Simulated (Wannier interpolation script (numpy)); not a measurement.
# The intrinsic anomalous Hall effect of GaFe₃

GaFe₃ in the cubic space group Fm3̄m; a = 5.783 Å. The ferromagnetic state has a spin moment of 6.70 μB a primitive cell. Bands with spin–orbit coupling from PBE in the unnamed code were turned into Wannier functions on 4 × 4 × 4 k-points and interpolated to 64 × 64 × 64 for the sum, with Fermi occupations at 300 K. Moments lie along a body diagonal of the cube. Positive values count along the magnetisation (the majority spins point the other way).

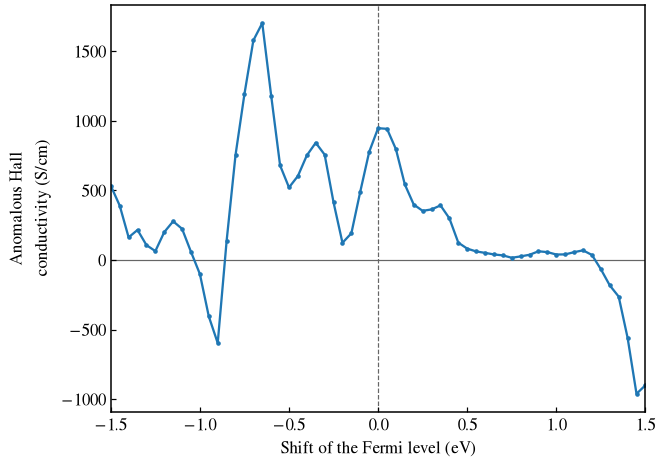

At the Fermi level the anomalous Hall conductivity is 947 S/cm. It is sensitive to the filling: within 0.1 eV to either side it ranges from 491 to 947 S/cm. The curve crosses zero at about −1.05, −0.85 and +1.20 eV. The curve lies farthest from zero at −0.65 eV, with 1700 S/cm. Quantum ESPRESSO, with its own potentials, gives 1010 S/cm for the same cell. Small kinks in the curve can come from the finite mesh. The horizontal axis shifts the Fermi level through fixed bands, a rough stand-in for doping or alloying. Impurity scattering (skew scattering, side jump) isn't included.

Values given without a source come from calculations.

The run (Wannier interpolation script, sums over meshes up to 64×64×64, PBE, spin-orbit, GaFe3, 4 atoms, k-mesh 4×4×4, cutoff 980 eV) took 4.4 min on 8 threads of Arm Neoverse N1, shared host. The earlier runs whose files it reads are not counted.
